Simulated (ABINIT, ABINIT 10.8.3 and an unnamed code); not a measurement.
**Do two plane-wave codes agree on PbI2 (P-3m1)?**

Wanted: a cross-check of GW on PbI2 (P-3m1) between programs and kinds of potentials.

Method: PBE and many-body steps on it, plane waves, in ABINIT 10.8.3 and the unnamed code.

**1. Set-up**

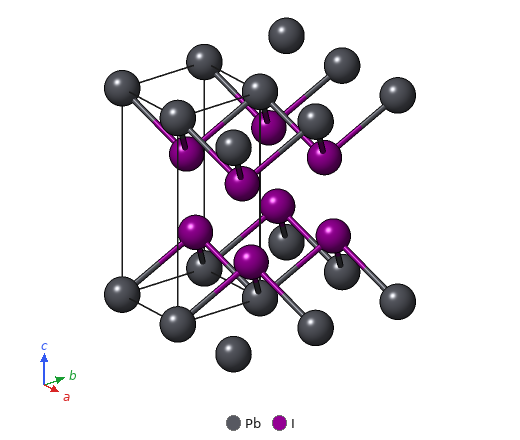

Start, viewed slightly off an axis; lead dark grey, iodine purple. 2×2×1 cells are drawn. Bonds to atoms that aren't drawn are left out. Some periodic images of atoms are drawn too.

The cell and positions come from the Crystallography Open Database and are kept as given unless a step says otherwise. Spin-orbit coupling is left out unless a step names it.

**2. Empty states on the mesh, 3×3×2 mesh, 261 bands**

This step: ABINIT 10.8.3; DFT, PBE, plane waves, norm-conserving pseudopotentials.

The sums over transitions need many empty states on a uniform mesh; this step solves for them.

File run.abi:

```
acell 3*1.0 Angstrom
rprim 
  4.554999999978 0.000000000005 0.000000000000
  -2.277499999993 3.944745714217 0.000000000000
  0.000000000000 0.000000000000 6.977000000000
ntypat 2
znucl 82 53
natom 3
typat 1 2 2
xred 
  0.000000000000 0.000000000000 0.000000000000
  0.333333333333 0.666666666667 0.265000000000
  0.666666666667 0.333333333333 0.735000000000
pp_dirpath "pseudos"
pseudos "Pb.upf, I.upf"
ecut 34
ngkpt 3 3 2
nshiftk 1
shiftk 0 0 0
kptopt 1
chksymbreak 0
iscf -2
irdden 1
istwfk *1
nband 261
nbdbuf 22
tolwfr 1e-09
nstep 60
prtvol 0
indata_prefix "in"
outdata_prefix "out"
tmpdata_prefix "tmp"
```

The run is started by

```sh
$ OMP_NUM_THREADS=1 mpirun -n 4 abinit run.abi > log
```

Numbers of over 12 decimals in the logs are rounded to 6 here.

Output:

```text
.Version 10.8.3 of ABINIT. v10.8.2 released Aug 2026.

 Symmetries : space group P-3 m 1 (#164); Bravais hP (primitive hexag.)
[... echo of the input left out ...]
== DATASET  1 ==================================================================
-   mpi_nproc: 4, omp_nthreads: 1 (-1 if OMP is not activated)

--- !DatasetInfo
iteration_state: {dtset: 1, }
dimensions: {natom: 3, nkpt: 6, mband: 261, nsppol: 1, nspinor: 1, nspden: 1, mpw: 8051, }
cutoff_energies: {ecut:  34.0, pawecutdg:  -1.0, }
[...]
2.87788    2.88647    2.88647    2.88998    2.88998    2.89608    2.90066    2.90066
   2.90588    2.91380    2.91809    2.91809    2.93682    2.93682    2.94145    2.95622
   2.95625    2.97800    2.99049    3.00335    3.00498
 prteigrs : prtvol=0 or 1, do not print more k-points.

== END DATASET(S) ==============================================================
================================================================================

 -outvars: echo values of variables after computation  --------
            nband         261
             nkpt           6
          spgroup         164
 [... the other variables as echoed above ...]

 Calculation completed.
```

Hardware: 4 MPI ranks of Intel Xeon 6975P-C (Granite Rapids), shared host.

This step gave:

```yaml
gap: 2.233 eV
k_of_the_valence_top: 0, 0, 0.5
k_of_the_conduction_bottom: 0, 0, 0.5
least_direct_gap: 2.233 eV
k_points_computed: 6
lowest_point_of_the_top_converged_band_above_the_valence_top: 71.2421 eV
```

On this mesh the gap is 2.233 eV.

The density comes from a self-consistent run that is not shown.

**3. Screening, 3×3×2 mesh, 119 bands, screening to 114.3 eV**

The RPA dielectric matrix is built and inverted for each q.

This step: RPA screening on PBE, plane waves, norm-conserving pseudopotentials.

run.abi: that of step 2 with these lines changed.

```diff
@@ -21,10 +21,11 @@
 chksymbreak 0
-iscf -2
-irdden 1
 istwfk *1
-nband 261
-nbdbuf 22
-tolwfr 1e-09
-nstep 60
-prtvol 0
+occopt 1
+irdwfk 1
+optdriver 3
+nband 119
+ecuteps 4.2
+inclvkb 2
+awtr 1
+symchi 1
 indata_prefix "in"
```

Output:

```text
.Version 10.8.3 of ABINIT. v10.8.2 released Aug 2026.

 Symmetries : space group P-3 m 1 (#164); Bravais hP (primitive hexag.)
[... echo of the input left out ...]
== DATASET  1 ==================================================================
-   mpi_nproc: 4, omp_nthreads: 1 (-1 if OMP is not activated)

--- !DatasetInfo
iteration_state: {dtset: 1, }
dimensions: {natom: 3, nkpt: 6, mband: 119, nsppol: 1, nspinor: 1, nspden: 1, mpw: 8051, }
cutoff_energies: {ecut:  34.0, pawecutdg:  -1.0, }
electrons: {nelect:   7.20000000E+01, charge:   0.00000000E+00, occopt:   1.00000000E+00, tsmear:   1.00000000E-02, }

 SCREENING: Calculation of the susceptibility and dielectric matrices

 Based on a program developped by R.W. Godby, V. Olevano, G. Onida, and L. Reining.
 Incorporated in ABINIT by V. Olevano, G.-M. Rignanese, and M. Torrent.
.Using double precision arithmetic ; gwpc =  8

[... cell and pseudopotentials left out ...]
--------------------------------------------------------------------------------

 ==== K-mesh for the wavefunctions ====
 Number of points in the irreducible wedge :     6
[... list of points left out ...]
 Together with 12 symmetry operations and time-reversal symmetry
 yields    18 points in the full Brillouin Zone.

 ==== Q-mesh for the screening function ====
 Number of points in the irreducible wedge :     6
[... list of points left out ...]
 Together with 12 symmetry operations and time-reversal symmetry
 yields    18 points in the full Brillouin Zone.

 setmesh: FFT mesh size selected  =    27x   27x   48
          total number of points  =        34992

 vcoul_init : cutoff-mode = AUXILIARY_FUNCTION
 q-points for optical limit:   1
     1)      0.000010    0.000020    0.000030

- screening: taking advantage of time-reversal symmetry
- Maximum band index for partially occupied states nbvw = 36
- Remaining bands to be divided among processors   nbcw = 83
- Number of bands treated by each node ~20

 Number of electrons calculated from density =   72.0000; Expected =   72.0000
 average of density, n =  0.085106
 r_s =    1.4103
 omega_plasma =   28.1407 [eV]

 calculating chi0 at frequencies [eV] :
  1    0.000000E+00    0.000000E+00
  2    0.000000E+00    2.814074E+01

--------------------------------------------------------------------------------
  q-point number  1        q = ( 0.000000, 0.000000, 0.000000) [r.l.u.]
--------------------------------------------------------------------------------
[... chi0 elements left out ...]
 For q-point:  0.000010 0.000020 0.000030
  dielectric constant =   6.0763
  dielectric constant without local fields =   7.5288

  Average fulfillment of the sum rule on Im[epsilon] for q-point    1 :     48.85  [%]
[... wings left out ...]
  q-point number  2        q = ( 0.333333, 0.000000, 0.000000) [r.l.u.]
--------------------------------------------------------------------------------
[... chi0 elements left out ...]
  Average fulfillment of the sum rule on Im[epsilon] for q-point    2 :     54.31  [%]

 [... 4 further q-points ...]
```

Numbers from this step:

```
ε∞ with local fields, on this mesh, along the program's q direction : 6.076
the same without local fields                                       : 7.529
plasma frequency                                                    : 28.14 eV
plane waves in the screening matrix                                 : 313
```

Local fields lower ε∞ by 19 %. On a Γ-centred mesh this coarse the value itself is usually too large, while a short band sum pulls it down.

**4. ABINIT, norm-conserving, Godby-Needs plasmon pole**

The self-energy is evaluated for the states that the input lists, and the levels follow from it, in one-shot runs by the linearised quasiparticle equation.

This step: G0W0 on PBE, plane waves, norm-conserving pseudopotentials.

run.abi: that of step 3 with these lines changed.

```diff
@@ -24,8 +24,17 @@
 irdwfk 1
-optdriver 3
+optdriver 4
 nband 119
+gwcalctyp 0
+ecutsigx 34
+symsigma 1
+nkptgw 2
+kptgw 
+  0.0000000000 0.0000000000 0.5000000000
+  0.0000000000 0.0000000000 0.0000000000
+bdgw 
+  34 39
+  34 39
 ecuteps 4.2
-inclvkb 2
-awtr 1
-symchi 1
+irdscr 1
+ppmodel 1
 indata_prefix "in"
```

Output:

```text
.Version 10.8.3 of ABINIT. v10.8.2 released Aug 2026.

 Symmetries : space group P-3 m 1 (#164); Bravais hP (primitive hexag.)
[... echo of the input left out ...]
== DATASET  1 ==================================================================
-   mpi_nproc: 4, omp_nthreads: 1 (-1 if OMP is not activated)

--- !DatasetInfo
iteration_state: {dtset: 1, }
dimensions: {natom: 3, nkpt: 6, mband: 119, nsppol: 1, nspinor: 1, nspden: 1, mpw: 8051, }
cutoff_energies: {ecut:  34.0, pawecutdg:  -1.0, }
electrons: {nelect:   7.20000000E+01, charge:   0.00000000E+00, occopt:   1.00000000E+00, tsmear:   1.00000000E-02, }

 SIGMA: Calculation of the GW corrections

 Based on a program developped by R.W. Godby, V. Olevano, G. Onida, and L. Reining.
 Incorporated in ABINIT by V. Olevano, G.-M. Rignanese, and M. Torrent.
.Using double precision arithmetic ; gwpc =  8

[... cell and pseudopotentials left out ...]
--------------------------------------------------------------------------------

 ==== K-mesh for the wavefunctions ====
 Number of points in the irreducible wedge :     6
[... list of points left out ...]
 Together with 12 symmetry operations and time-reversal symmetry
 yields    18 points in the full Brillouin Zone.

 ==== Q-mesh for screening function ====
 Number of points in the irreducible wedge :     6
[... list of points left out ...]
 Together with 12 symmetry operations and time-reversal symmetry
 yields    18 points in the full Brillouin Zone.

 vcoul_init : cutoff-mode = AUXILIARY_FUNCTION
 q-points for optical limit:   1
     1)      0.000010    0.000020    0.000030
 setmesh: FFT mesh size selected  =    40x   40x   72
          total number of points  =       115200

 Number of electrons calculated from density =   72.0000; Expected =   72.0000
 average of density, n =  0.085106
 r_s =    1.4103
 omega_plasma =   28.1407 [eV]

 === KS Band Gaps ===
  >>>> For spin  1
   Minimum direct gap =   2.2328 [eV], located at k-point      :   0.0000  0.0000  0.5000
   Fundamental gap    =   2.2328 [eV], Top of valence bands at :   0.0000  0.0000  0.5000
                                       Bottom of conduction at :   0.0000  0.0000  0.5000
 SIGMA fundamental parameters:
 PLASMON POLE MODEL  1
 number of plane-waves for SigmaX                 8051
 number of plane-waves for SigmaC and W            313
 number of plane-waves for wavefunctions          8051
 number of bands                                   119
 number of independent spin polarizations            1
 number of spinorial components                      1
 number of k-points in IBZ                           6
 number of q-points in IBZ                           6
 number of symmetry operations                      12
 number of k-points in BZ                           18
 number of q-points in BZ                           18
 number of frequencies for dSigma/dE                 9
 frequency step for dSigma/dE [eV]                0.25
 number of omega for Sigma on real axis              0
 max omega for Sigma on real axis  [eV]           0.00
 zcut for avoiding poles [eV]                     0.10

 EPSILON^-1 parameters (SCR file):
 dimension of the eps^-1 matrix on file            313
 dimension of the eps^-1 matrix used               313
 number of plane-waves for wavefunctions          8051
 number of bands                                   119
 number of q-points in IBZ                           6
 number of frequencies                               2
 number of real frequencies                          1
 number of imag frequencies                          1

 matrix elements of self-energy operator (all in [eV])

 Perturbative Calculation

--- !SelfEnergy_ee
iteration_state: {dtset: 1, }
kpoint     : [   0.000,    0.000,    0.500, ]
spin       : 1
KS_gap     :    2.233
QP_gap     :    2.990
Delta_QP_KS:    0.757
data: !SigmaeeData |
     Band     E0 <VxcDFT>   SigX SigC(E0)      Z dSigC/dE  Sig(E)    E-E0       E
       34   3.210 -13.620 -16.287   2.190   0.798  -0.253 -14.000  -0.380   2.830
       35   3.210 -13.620 -16.287   2.190   0.798  -0.253 -14.000  -0.380   2.830
       36   3.967 -13.940 -15.801   1.632   0.805  -0.242 -14.124  -0.184   3.783
       37   6.200  -9.975  -6.274  -3.008   0.827  -0.210  -9.402   0.573   6.773
       38   7.162 -10.947  -7.105  -2.925   0.821  -0.219 -10.195   0.752   7.914
       39   7.162 -10.947  -7.105  -2.925   0.821  -0.219 -10.195   0.752   7.914

--- !SelfEnergy_ee
iteration_state: {dtset: 1, }
kpoint     : [   0.000,    0.000,    0.000, ]
spin       : 1
KS_gap     :    3.191
QP_gap     :    4.107
Delta_QP_KS:    0.916
data: !SigmaeeData |
     Band     E0 <VxcDFT>   SigX SigC(E0)      Z dSigC/dE  Sig(E)    E-E0       E
[...]
37   6.446 -10.164  -6.464  -2.971   0.824  -0.214  -9.563   0.601   7.046
       38   7.345 -11.219  -7.298  -2.957   0.819  -0.221 -10.430   0.789   8.134
       39   7.345 -11.219  -7.298  -2.957   0.819  -0.221 -10.430   0.789   8.134

== END DATASET(S) ==============================================================
================================================================================

 -outvars: echo values of variables after computation  --------
           etotal      0.0000000000E+00
            nband         119
             nkpt           6
          spgroup         164
 [... the other variables as echoed above ...]

 Calculation completed.
```

Numbers from this step:

```yaml
g0w0_gap_on_the_points_computed: 2.990 eV
starting_gap_on_the_mesh: 2.233 eV
k_of_the_valence_top: 0, 0, 0.5
k_of_the_conduction_bottom: 0, 0, 0.5
z_at_the_valence_top: 0.805
z_at_the_conduction_bottom: 0.827
least_direct_g0w0_gap_on_the_computed_points: 2.990 eV
```

The gap on the mesh goes from 2.23 eV to 2.99 eV, a correction of +0.76 eV.

**5. The unnamed code, norm-conserving, Godby-Needs plasmon pole**

This step: unnamed code; G0W0 on PBE, plane waves, norm-conserving pseudopotentials.

G0W0 replaces the xc potential by the self-energy, built once from these orbitals. Only a window of levels is corrected, while the sums run over the empty bands that the input names.

File input.yaml:

```yaml
crystal:
  lattice:
    - [4.555, 0.0, 0.0]
    - [-2.2775, 3.9447457142, 0.0]
    - [0.0, 0.0, 6.977]
  atoms:
    - { symbol: Pb, position: [0.0, 0.0, 0.0] }
    - { symbol: I, position: [0.3333333333, 0.6666666667, 0.265] }
    - { symbol: I, position: [0.6666666667, 0.3333333333, 0.735] }
kpoints:
  mp_grid: { grid: [3, 3, 2] }
hamiltonian:
  xc: pbe
  pseudopotentials: { kind: nc, accuracy: stringent }
scf:
  occupations: { method: fixed }
gw:
  n_empty_bands: 83
  ecut_chi: 114.29
  qp_bands: [v2, c2]
  qp_kpoints: [[0.0, 0.0, 0.5], [0.0, 0.0, 0.0]]
  screening: { model: godby_needs }
  pair_densities: pseudo
  plasmon_pole_fit_frequency: 28.1407
basis:
  ecutwfc: 925.19
```

The run is started by

```sh
$ dft run input.yaml --threads 4 --pin off --max-ram 7372MiB --backend cpu --events-out ev --progress --plain --runs-dir out
```

Output:

```text
Warning: basis.ecutwfc = 925.19 eV is below the records' recommended 1530 eV, and the density's cutoff is lower with it unless basis.ecutrho_ratio is high enough to keep the records' density cutoff: compare with a run at a higher cutoff
Engine: dft, x86_64-unknown-linux-gnu
Pseudopotentials: kind: nc
Pseudopotential: Pb, nc, valence charge 22, recommended cutoff 1197.300995 eV (normal), Pb.nc.paw (PseudoDojo's, or run here from an input of PseudoDojo's; its table is named by hamiltonian.pseudopotentials.accuracy)
Pseudopotential: I, nc, valence charge 25, recommended cutoff 1530 eV (normal), I.nc.paw (PseudoDojo's, or run here from an input of PseudoDojo's; its table is named by hamiltonian.pseudopotentials.accuracy)
Functional definition: PBE
  parameter kappa = 0.804
  parameter beta = 0.066725
  exchange = pbe_x(kappa = kappa, mu = beta*pi^2/3)
  correlation = pbe_c(beta = beta)
Crystal: 3 atoms, lattice volume = 125.365 Å³
Basis set: ecut = 925.19 eV, 8051 PW (Γ)
Bands: 44, of which v1, the nominal top of the filled ones, is band 36 counted from 1 (35 counted from 0)
Symmetry: 12 space group operations
Space group: P-3m1 (ITA 164), of the structure as read, at distance tolerance 5.0e-5 Å
k-points: 6 of 18
Non-local potential: Pb, projectors of the file, l = 0: 2, l = 1: 2, l = 2: 2, l = 3: 1
Non-local potential: I, projectors of the file, l = 0: 2, l = 1: 2, l = 2: 2, l = 3: 2
Initial density: superposition of atomic densities (chi_scale 0.1, normalization cell, long waves kept (reshape's long-wave potential 0.08 eV rms))
Initial wavefunctions: pseudopotential atomic-orbital guess
Functional: x = pbe(κ = 0.804, μ = 0.219515), c = pbe(β = 0.066725)
SCF iter   1: F=—  HF=-22719.433111 eV  |F-HF|=—  |Δ(HF+E_count)|=         —  Δρ=6.33e-2  dr2=1.82e0  ethr=3.10e-3  ⟨swp⟩=6.3  Hψ=897  notcnv=0  defer=33
preconditioner: auto → Resta (q_TF=auto, 2.487 Å⁻¹)  ε∞=2.3  [insulator: Δε(μ)=1.969 eV  Ē_g=15.227 eV  n_scr=34 (ndim 8)  ℏωp=17.5 eV  f_vac=0.196  ε∞_Penn≈2.3]
SCF iter   2: F=—  HF=-22718.861322 eV  |F-HF|=—  |Δ(HF+E_count)|=   5.72e-1  Δρ=2.21e-2  dr2=1.08e-1  ethr=2.52e-3  ⟨swp⟩=3.5  Hψ=524  notcnv=0  defer=32
SCF iter   3: F=—  HF=-22718.852669 eV  |F-HF|=—  |Δ(HF+E_count)|=   8.65e-3  Δρ=8.49e-3  dr2=1.86e-2  ethr=1.49e-4  ⟨swp⟩=3.0  Hψ=484  notcnv=0  defer=33
SCF iter   4: F=—  HF=-22718.857831 eV  |F-HF|=—  |Δ(HF+E_count)|=   5.16e-3  Δρ=7.97e-4  dr2=7.30e-4  ethr=2.59e-5  ⟨swp⟩=3.0  Hψ=476  notcnv=0  defer=33
SCF iter   5: F=—  HF=-22718.858437 eV  |F-HF|=—  |Δ(HF+E_count)|=   6.06e-4  Δρ=2.31e-4  dr2=4.05e-5  ethr=1.01e-6  ⟨swp⟩=2.0  Hψ=314  notcnv=0  defer=33
SCF iter   6: F=—  HF=-22718.858524 eV  |F-HF|=—  |Δ(HF+E_count)|=   8.71e-5  Δρ=3.82e-5  dr2=1.53e-6  ethr=5.63e-8  ⟨swp⟩=2.0  Hψ=319  notcnv=0  defer=32
SCF iter   7: F=—  HF=-22718.858528 eV  |F-HF|=—  |Δ(HF+E_count)|=   4.18e-6  Δρ=1.87e-5  dr2=2.40e-7  ethr=1.39e-10  ⟨swp⟩=15.7  Hψ=1510  notcnv=0
SCF iter   8: F=-22718.858528 eV  HF=-22718.858528 eV  |F-HF|=2.22e-8  |Δ(HF+E_count)|=   2.68e-7  Δρ=3.87e-6  dr2=1.39e-8  ethr=1.39e-10  ⟨swp⟩=4.5  Hψ=856  notcnv=0
SCF 1 converged in 8 iterations: F = -22718.858528 eV  dr2 = 1.39e-8
NSCF: frozen V_eff on 6 k-points
G₀W₀ screening: q 1/6
[... further progress lines ...]
NSCF: frozen V_eff on 1 k-points
NSCF: frozen V_eff on 1 k-points
SCF converged after 8 iterations
Free energy (F): -22718.858528 eV
Harris-Foulkes:  -22718.858528 eV  (|F-HF|=2.22e-8)
Internal energy: -22718.858528 eV  (E = F + TS)
E sigma→0 (E₀):  -22718.858528 eV
Fermi energy:    6.498797 eV
--- Per-component energies (eV) ---
  E_band       = -3571.607338
  E_kinetic    = 7311.936215
  E_local      = -25577.516294  (includes V_loc(G=0)·N_el)
  E_nonlocal   = 35.928506
  E_hartree    = 8501.156155
  E_xc         = -3080.413547
  E_vxc        = -2344.272954  (∫ρ·V_xc dr)
  E_ewald      = -9909.949564
  E_smearing   = -0.000000  (= −TS)
  E_closure    = -0.000000  (closes the sum)
  Σ components = -22718.858528   (vs F -22718.858528, Δ=0.00e0)
--- Band table (eV; the first three rows and the last of 6) ---
  k-point 0: bands = [... 32 lower, 5.4797, 5.5701, 5.5701, 5.7863, 8.9762, 9.8773, 9.8773, 12.9222, ... 4 higher]
  k-point 1: bands = [... 32 lower, 5.3454, 5.7470, 5.7470, 6.4988, 8.7303, 9.6936, 9.6936, 12.9709, ... 4 higher]
  k-point 2: bands = [... 32 lower, 4.5901, 5.4464, 5.7562, 6.1836, 9.3924, 10.2058, 10.7290, 11.9846, ... 4 higher]
  k-point 5: bands = [... 32 lower, 3.8400, 5.7303, 5.7303, 6.4181, 9.8914, 9.8914, 10.6859, 13.6011, ... 4 higher]
--- G₀W₀: ω_p = 28.1407 eV, 18 q-points, 83 empty bands' worth ---
  eigenvalues of the whole cell's RPA ε∞ on this k-mesh (on a slab, of 1 + 4πα/V) = 4.8291, 6.6043, 6.6043; static W/v taken at q = 0 is 0.164916
  GN-PPA: 874610/2136103 pairs with Re ω̃² < 0 across q-mesh
  bands read: the sum over 119 bands ends inside a degenerate multiplet in 2 slots, whose members it reads at an even weight; the widest, k=4: bands 119 to 120 (counted from 1) at 1/2 each
    ik  band        ε_KS         Σx   Σc(E_QP)       V_xc       Z   E_QP_lin       E_QP  E_QP is
     0    35      5.5701   -16.4964     2.5036   -13.4448  0.7929     5.0194     5.0221  root
     0    36      5.7863   -16.3530     2.3631   -13.5377  0.7933     5.3323     5.3341  root
     0    37      8.9762    -6.4773    -3.1900   -10.1691  0.8184     9.4796     9.4780  root
     0    38      9.8773    -7.3111    -3.2201   -11.2211  0.8141    10.5703    10.5672  root
     1    35      5.7470   -16.5892     2.4532   -13.6178  0.7934     5.2268     5.2288  root
     1    36      6.4988   -16.1046     1.8338   -13.9395  0.7999     6.1668     6.1675  root
     1    37      8.7303    -6.2833    -3.2212    -9.9795  0.8214     9.2068     9.2053  root
     1    38      9.6936    -7.1165    -3.1769   -10.9487  0.8161    10.3521    10.3490  root
```

Run time: 6.5 s. Hardware: 4 threads; peak memory 0.85 GiB; 24 s of CPU time.

Reading the cycles: dr2 is the Hartree energy of the density residual (eV), the measure of convergence; HF is the Harris–Foulkes estimate of the energy, which meets the free energy F at convergence.

Numbers from this step:

```
G0W0 gap on the points computed : 3.038 eV
starting gap on the mesh        : 2.232 eV
Z at the valence top            : 0.7999
Z at the conduction bottom      : 0.8214
k of the valence top            : 0, 0, -0.5
k of the conduction bottom      : 0, 0, -0.5
gap by the linearised equation  : 3.040 eV
```

Against G0W0 in ABINIT (3×3×2 mesh, 119 bands, screening to 114.3 eV, Godby-Needs plasmon pole), the gap moves by +0.048 eV.

(Part 1 of 2 ends here.)

[Paths, hosts, dates, memory and timing lines, banners, echoed tables and standing remarks are left out of the program output.]

[Logs are printed without paths, hosts, clocks, repeated set-up lines and the standing remarks that a program may print on its own settings, such as how far it seeks lower states.]

[Runs of the session that timed out or met a known fault of the program may be left out.]

[Hosts, paths, dates, database ids (printed as entryN), source tags and the programs' standing remarks are cut or masked in the printed files.]

[G0W0 gaps are taken among the corrected bands and points alone; a level outside them can change the order at an edge.]

[Where the unnamed code stands beside ABINIT at settings called matched, ABINIT's density can come from a denser mesh and the files from another edition; pairs whose starting gaps differed by over 0.03 eV were left out, so agreement reads better than it is.]
